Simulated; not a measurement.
# KTaO₃: how well the lattice conducts heat

KTaO₃ in the cubic space group Pm3̄m, with a = 3.952 Å. LDA force constants from the program, at the computed lattice constants; third-order terms from a 3 × 3 × 3 supercell, between atoms up to 5.0 Å apart, 13 × 13 × 13 phonon wavevectors.

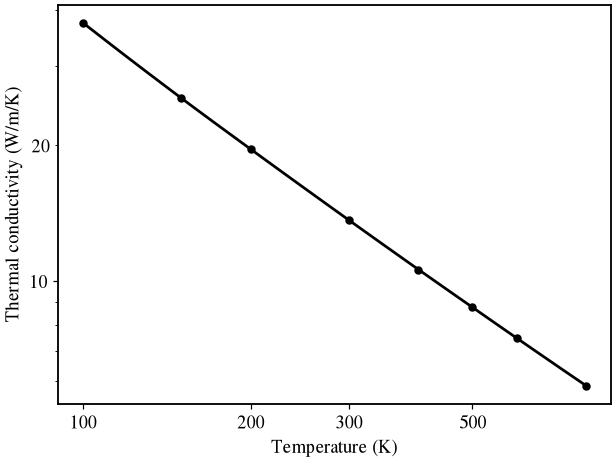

At 300 K the lattice conducts 14 W/m/K. From 300 K up the conductivity falls as T to the power −0.86, near but not exactly 1/T. Heat carried by coherences between modes is counted too, which can flatten the curve where phonons are strongly damped. Three-phonon scattering and scattering by natural isotopes are included, solved beyond the relaxation-time approximation. Four-phonon processes, which would lower the values, aren't included, nor are surfaces and defects, which limit real samples at low temperature.

The lowest polar modes of KTaO₃ at the zone centre depend strongly on volume, functional and k-points, so their values here are no measure of the real ones.

Measured cost: 10 min on 1 × NVIDIA GB200 with 18 threads of Arm Neoverse V2, shared host (finite-displacement phonons and thermal conductivity, LDA, KTaO3, 5 atoms in the unit cell, k-mesh 6×6×6, cutoff 420 eV, supercell 3×3×3, third-order supercell 3×3×3, dense mesh 13×13×13).
